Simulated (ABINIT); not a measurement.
In doubt: a PseudoDojo file used here is known to give poor structures and forces, which bears on pressures, cells, forces and phonons.

A series of runs on CuI (Marshite).

The database entry behind the starting cell differs from later determinations by our own check (about 0.15 % long (mineral sample)), so it need not match the best structure at ambient conditions.

```xyz
2
Lattice="0.0000 3.0315 3.0315 3.0315 0.0000 3.0315 3.0315 3.0315 0.0000" Properties=species:S:1:pos:R:3 pbc="T T T"
Cu    1.5157    1.5157    1.5157
I     0.0000    0.0000    0.0000
```

The cell and positions come from the Crystallography Open Database and are kept as given unless a step says otherwise. Spin-orbit coupling is left out unless a run names it.

Binding of the lowest exciton below the direct gap on several meshes. The term is the screened Coulomb energy of one cell of the mesh. Program: ABINIT 10.8.3.

```csv
run,mesh cell's Coulomb term (eV),binding (eV)
12×12×12,0.1353,0.141
10×10×10,0.1623,0.168
8×8×8,0.2029,0.209
4×4×4,0.4058,0.401
```

Fit the values against the mesh cell's Coulomb term by a straight line and predict the withheld run, 6×6×6 (mesh cell's Coulomb term = 0.2706). How good is the prediction?

Least squares: the means are x = 0.2266 and y = 0.230 eV; Σ(x − x̄)(y − ȳ) = 0.04331 and Σ(x − x̄)² = 0.04515, so the slope is 0.9592.

binding: 0.012 +0.9592 x eV, with an r.m.s. residual of 0.001 eV. It predicts 0.272 eV; the run gave 0.276 eV, a miss of +0.004 eV, 2 % of the range of the series. The prediction is good.

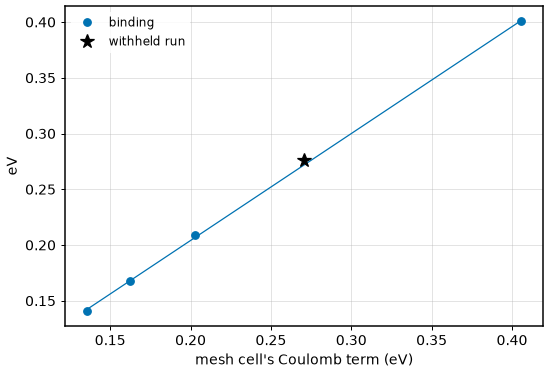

The fit and the withheld run.

The binding follows the mesh's own term while the mesh is too coarse to resolve the exciton, and levels off only beyond that, so no converged binding can be read from this line.

Limits: not at the basis limit; d shell near the gap, gap tends to lie low; no spin-orbit coupling.

Measured cost of this study's runs, whether or not they are used above (ABINIT, PBE, CuI, 2 atoms, cutoff 42 Ha), all on 8 MPI ranks of Arm Neoverse V2, shared host:

| run | k-mesh | bands | empty bands | screening cutoff | wall time |
| --- | --- | --- | --- | --- | --- |
| SCF | 6×6×6 | – | – | – | 10 s |
| states at fixed density | 4×4×4 | 147 | – | – | 76 s |
| BSE | 4×4×4 | 14 | 1 | 3 Ha | 2.9 s |
| states at fixed density | 6×6×6 | 25 | – | – | 5.4 s |
| BSE | 6×6×6 | 14 | 1 | 3 Ha | 8.8 s |
| states at fixed density | 8×8×8 | 25 | – | – | 8.7 s |
| BSE | 8×8×8 | 14 | 1 | 3 Ha | 45 s |
| states at fixed density | 10×10×10 | 25 | – | – | 12 s |
| BSE | 10×10×10 | 14 | 1 | 3 Ha | 3.4 min |
| states at fixed density | 12×12×12 | 25 | – | – | 17 s |
| BSE | 12×12×12 | 14 | 1 | 3 Ha | 13 min |

Each time is that of one step. Some steps read the files of earlier runs, which need not all be listed here.

[Paths, hosts, dates, memory and timing lines, banners, echoed tables and standing remarks are left out of the program output.]

[Logs are printed without paths, hosts, clocks, repeated set-up lines and the standing remarks that a program may print on its own settings, such as how far it seeks lower states.]

[Runs of the session that timed out or met a known fault of the program may be left out.]

[Hosts, paths, dates, database ids (printed as entryN), source tags and the programs' standing remarks are cut or masked in the printed files.]

[G0W0 gaps are taken among the corrected bands and points alone; a level outside them can change the order at an edge.]

[Where the unnamed code stands beside ABINIT at settings called matched, ABINIT's density can come from a denser mesh and the files from another edition; pairs whose starting gaps differed by over 0.03 eV were left out, so agreement reads better than it is.]
